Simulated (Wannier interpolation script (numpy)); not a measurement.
# How Re turns charge current into spin current

Rhenium (Re) in the hexagonal space group P6₃/mmc; a = 2.761 Å and c = 4.458 Å. PBE with spin–orbit coupling in the unnamed code, Wannier interpolation from 6 × 6 × 3 to 90 × 90 × 45 k-points, with Fermi occupations at 100 K. σ^z_xy is the flow along x of spin along z, driven by a field along y. Values are in (ħ/e) S/cm and double in the other common unit, ħ/2e. Here x lies along a and z along c.

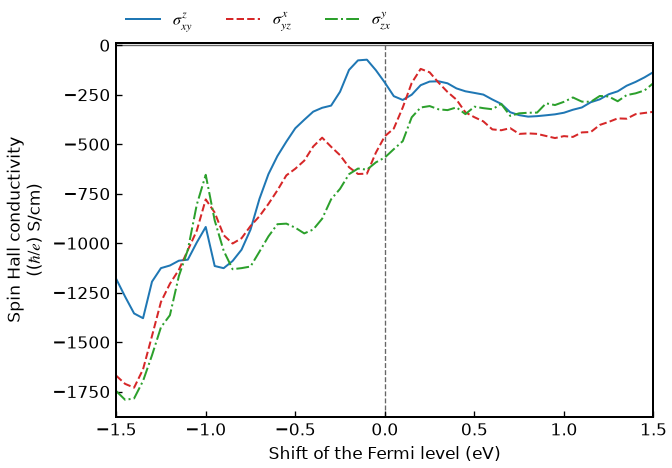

At the Fermi level the component σ^z_xy is −189 (ħ/e) S/cm. It is sensitive to the filling: within 0.1 eV to either side it ranges from −276 to −73 (ħ/e) S/cm. σ^z_xy keeps its sign over the range shown. σ^z_xy lies farthest from zero at −1.35 eV, with −1380 (ħ/e) S/cm. Other potentials or Wannier functions can move such values by a tenth or more. Small kinks in the curve can come from the finite mesh. The other components shown are σ^x_yz = −460 and σ^y_zx = −567 (ħ/e) S/cm at the Fermi level, so the response depends on how spin and current lie to the crystal axes. Across the transition series the intrinsic value tends to be negative up to about half filling of the d shell and positive beyond. Re, with 7 valence electrons, lies close to the change of sign. Shifting the Fermi level leaves the bands as they are, which real doping does only roughly. What impurities add to the effect isn't part of this sum.

Unless a measurement is named, the values are calculated.

Run time: 64 s on 4 threads of Intel Xeon Platinum 8559C (Emerald Rapids), shared host (Wannier interpolation script, sums over meshes up to 90×90×45, PBE, spin-orbit, Re, 2 atoms, k-mesh 6×6×3, cutoff 420 eV). The earlier runs whose files it reads are not counted.
